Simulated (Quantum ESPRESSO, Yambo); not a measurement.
Two runs on LiBr (Fm-3m).

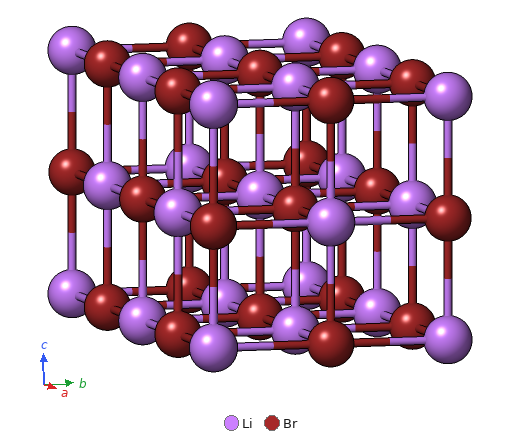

The structure (lithium purple, bromine red). 2×1×1 conventional cells are drawn. Some periodic images of atoms are drawn too.

It takes space group Fm-3m (No. 225, cubic). Conventional cell: a = 5.501 Å, b = 5.501 Å, c = 5.501 Å, α = 90.00°, β = 90.00°, γ = 90.00°. Nearest to Li lie 6 Br at 2.75 Å. Br has 6 Li at 2.75 Å nearest. Farther neighbours and most contacts between anions are not listed.

```
Li Br
1.0
     0.00000    2.75065    2.75065
     2.75065    0.00000    2.75065
     2.75065    2.75065    0.00000
Li Br
1 1
Direct
  0.00000 0.00000 0.00000
  0.50000 0.50000 0.50000
```

The cell and positions come from the Crystallography Open Database and are kept as given unless a step says otherwise.

The first (Yambo, G0W0 on PBE, norm-conserving files, 4×4×4 mesh, 142 bands, screening to 210.9 eV, Godby-Needs plasmon pole) moved the gap on the mesh from 4.94 eV to 7.88 eV.

What gap does the second give (Yambo, evGW on PBE, norm-conserving files, 4×4×4 mesh, 142 bands, screening to 210.9 eV, Godby-Needs plasmon pole, carried to self-consistency)?

8.92 eV, that is +1.04 eV from the first. Updating W too weakens the screening and widens the gap further.

The 4×4×4 mesh is coarse for this cell, which bears on the long-range parts of exchange and screening.

The many-body steps are scalar-relativistic: spin-orbit coupling is not in them.

Wall times in the study that this comes from, which may hold more runs than are used here (PBE, LiBr, 2 atoms, cutoff 76 Ry), all on 4 MPI ranks of Arm Neoverse V1, shared host:

| program | run | k-mesh | bands | runs | wall time |
| --- | --- | --- | --- | --- | --- |
| Quantum ESPRESSO's pw.x | SCF | 6×6×6 | – | 1 | 5.2 s |
| Quantum ESPRESSO's pw.x | states at fixed density | 4×4×4 | 142 | 1 | 9 s |

Each time is that of one step. Some steps read the files of earlier runs, which need not all be listed here.

[Paths, hosts, dates, memory and timing lines, banners, echoed tables and standing remarks are left out of the program output.]

[Logs are printed without paths, hosts, clocks, repeated set-up lines and the standing remarks that a program may print on its own settings, such as how far it seeks lower states.]

[Runs of the session that timed out or met a known fault of the program may be left out.]

[Hosts, paths, dates, database ids (printed as entryN), source tags and the programs' standing remarks are cut or masked in the printed files.]

[This study's Quantum ESPRESSO runs used version 7.5.]
